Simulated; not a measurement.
# Ca: Eliashberg function

Calcium (Ca) in the cubic space group Fm3̄m, with a = 5.528 Å. Computed with PBE: phonons by linear response on 4 × 4 × 4 wavevectors.

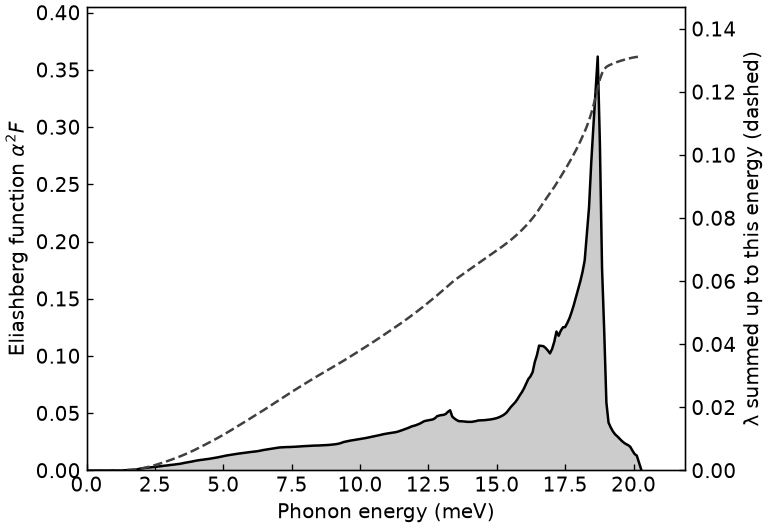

α²F counts the phonons at each energy, weighted by how strongly they scatter electrons at the Fermi level; λ is twice the integral of α²F(ω)/ω. The dashed line ends at λ = 0.13. Phonons under 14.3 meV supply half of it. The logarithmic mean of the phonon energies, weighted by the coupling, is 11.6 meV.

The run (DFPT phonons and electron-phonon coupling, PBE, Ca, 1 atom, k-mesh 8×8×8, cutoff 761.9 eV, q-mesh 4×4×4) took 2.1 min on 4 threads of Intel Xeon 6975P-C (Granite Rapids), shared host.
